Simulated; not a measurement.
Run report: HF, geometry relaxation

HF, computed with RKS PBE0-D4/def2-TZVP.

Figures and captions count atoms from 1; the log counts them from 0 in places.

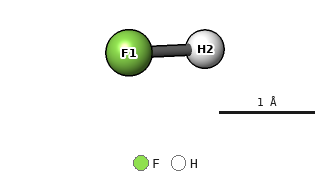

*The structure as given in the input (ball-and-stick view, seen at a tilt; atoms are numbered from 1 in the order of the input).*

Bond lengths as drawn: F–H 0.93 Å.

The input
```yaml
crystal:
  periodic: [false, false, false]
  atoms:
    - {symbol: F, position_ang: [0.730299, -0.041208, -2.395080]}
    - {symbol: H, position_ang: [-0.131963, -0.067409, -2.043988]}
basis:
  gaussian: {orbitals: def2-TZVP}
hamiltonian: {xc: pbe0, dispersion: d4}
relax: {f_tol: 0.005, max_steps: 200}
```

Machine: 4 threads of AMD EPYC, 15 GiB of memory available, shared host.

Run as:
```bash
dft run in.yaml --threads 4 --pin off --events-out ev --progress --plain --max-ram 9574MiB
```

What the program printed
```
Functional definition: PBE0
  name "PBE0"
  cite "Adamo & Barone, J. Chem. Phys. 110, 6158 (1999) doi:10.1063/1.478522"
  cite "Perdew, Burke & Ernzerhof, Phys. Rev. Lett. 77, 3865 (1996) doi:10.1103/PhysRevLett.77.3865"
  parent pbe
  parameter a = 0.25
  parameter kappa = 0.804
  parameter beta = 0.06672455060314922
  exchange = (1 - a)*pbe_x(kappa = kappa, mu = beta*pi^2/3) + a*exact_x
  correlation = pbe_c(beta = beta)
200 factors; their error is unknown
mean field evaluation 1: about -2730.4176 eV, gradient 3.1e1 eV
mean field evaluation 2: about -2729.1201 eV, gradient 4.6e1 eV
mean field evaluation 4: about -2731.7852 eV, gradient 1.3e-1 eV
mean field evaluation 8: about -2731.7979 eV, gradient 1.2e-2 eV
mean field -2731.79791417 eV, -100.3917216667 hartree, gradient 6.8e-6 eV, S^2 0.000000; 0 other end points of the search recorded, 0 dependent functions left out
the calculation of the forces begins
reference -2731.79792278 eV, -100.3917219829 hartree; 5, 5 occupied and 32, 32 virtual orbitals, 200 factors
relax step   1: F+E_penalty+E_count = -2731.79943117 eV  Δ(F+E_penalty+E_count) = +0.000e0 eV  max|allowed force component| = 6.105e-1 eV/Å  Δτ_max = 0.0000 Å  (21 SCF iters, accepted)
these checks for a lower state are left out or cut short: starts, cluster_reference, orbital_swaps, neighbouring_geometries, increment
200 factors; their error is unknown
mean field evaluation 16: about -2731.7888 eV, gradient 9.0e-4 eV
mean field -2731.80153406 eV, -100.3918546952 hartree, gradient 2.5e-5 eV, S^2 0.000000; 0 other end points of the search recorded, 0 dependent functions left out
the calculation of the forces begins
reference -2731.80154253 eV, -100.3918550065 hartree; 5, 5 occupied and 32, 32 virtual orbitals, 200 factors
relax step   2: F+E_penalty+E_count = -2731.80304812 eV  Δ(F+E_penalty+E_count) = -3.617e-3 eV  max|allowed force component| = 1.304e-1 eV/Å  Δτ_max = 0.0045 Å  (25 SCF iters, accepted)
these checks for a lower state are left out or cut short: starts, cluster_reference, orbital_swaps, neighbouring_geometries, increment
200 factors; their error is unknown
mean field -2731.80169984 eV, -100.3918607876 hartree, gradient 2.5e-5 eV, S^2 0.000000; 0 other end points of the search recorded, 0 dependent functions left out
the calculation of the forces begins
reference -2731.80170828 eV, -100.3918610976 hartree; 5, 5 occupied and 32, 32 virtual orbitals, 200 factors
relax step   3: F+E_penalty+E_count = -2731.80321312 eV  Δ(F+E_penalty+E_count) = -1.650e-4 eV  max|allowed force component| = 3.889e-3 eV/Å  Δτ_max = 0.0012 Å  (25 SCF iters, accepted)
200 factors; their error is unknown
mean field evaluation 32: about -2731.7890 eV, gradient 2.0e-5 eV
```

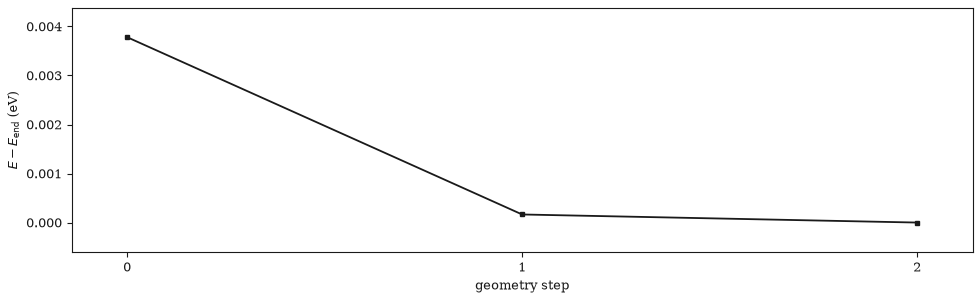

*Progress of the relaxation, step by step (the first geometry is step 0 here and step 1 in the log).*

After 2 geometry steps the energy has fallen by 0.004 eV. Largest force component: 0.61 eV/Å at the start, 0.0039 eV/Å at the end. The largest moves after the best rigid fit, 0.006 Å, are those of F1 and H2. By element the largest moves are H 0.006 Å, F 0.006 Å. Among the contacts that change: F1–H2 0.931 → 0.920 Å. (Atoms are counted from 1 in the order of the input.)

```
mean field -2731.80169984 eV, -100.3918607876 hartree, gradient 2.5e-5 eV, S^2 0.000000; 1 other end points of the search recorded, 0 dependent functions left out
the calculation of the forces begins
reference -2731.80170828 eV, -100.3918610976 hartree; 5, 5 occupied and 32, 32 virtual orbitals, 200 factors
Total energy: -2731.80322155 eV, -100.3919167093 hartree
Atom 0 at     0.725029    -0.041368    -2.392934 Å, force     0.003889     0.000118    -0.001583 eV/Å
Atom 1 at    -0.126693    -0.067249    -2.046134 Å, force    -0.003889    -0.000118     0.001583 eV/Å
Dipole moment:    -0.371062    -0.011275     0.151088 e Å
```

Trajectory as extended XYZ (Å, eV, eV/Å), 3 frames, from step=1 to step=3
```
2
Properties=species:S:1:pos:R:3:forces:R:3 step=1 energy=-2731.79943
F     0.7303   -0.0412   -2.3951   -0.6105  -0.0186   0.2486
H    -0.1320   -0.0674   -2.0440    0.6105   0.0186  -0.2486
2
Properties=species:S:1:pos:R:3:forces:R:3 step=2 energy=-2731.80305
F     0.7261   -0.0413   -2.3934   -0.1304  -0.0040   0.0531
H    -0.1278   -0.0673   -2.0457    0.1304   0.0040  -0.0531
2
Properties=species:S:1:pos:R:3:forces:R:3 step=3 energy=-2731.80321
F     0.7250   -0.0414   -2.3929    0.0039   0.0001  -0.0016
H    -0.1267   -0.0672   -2.0461   -0.0039  -0.0001   0.0016
```

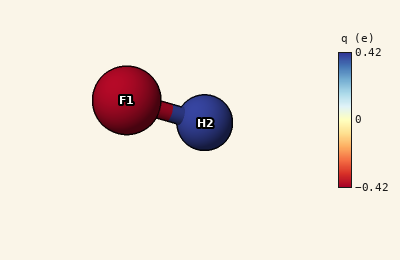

*Mulliken charges, as the colour of each atom (ball-and-stick view, seen at a tilt; atoms are numbered from 1 in the order of the input; Mulliken charges depend strongly on the basis).*

By element: F −0.40 and H +0.40 e.

Summary

| quantity | value |
| --- | --- |
| outcome | converged |
| total energy | −2731.8032 eV |
| mean-field energy | −2731.8017 eV |
| dispersion energy | −0.0015 eV |
| SCF solution under orbital rotations | stable |
| largest force (length of the vector) at the end | 0.004 eV/Å |
| dipole moment | 1.93 D |
| peak memory | 0.42 GiB |

Timing: the PBE0-D4/def2-TZVP relaxation behind this (2 atoms in its input) took 0.2 s (wall time) on 4 threads of AMD EPYC 9R45. The machine was shared, and the program was a development build.
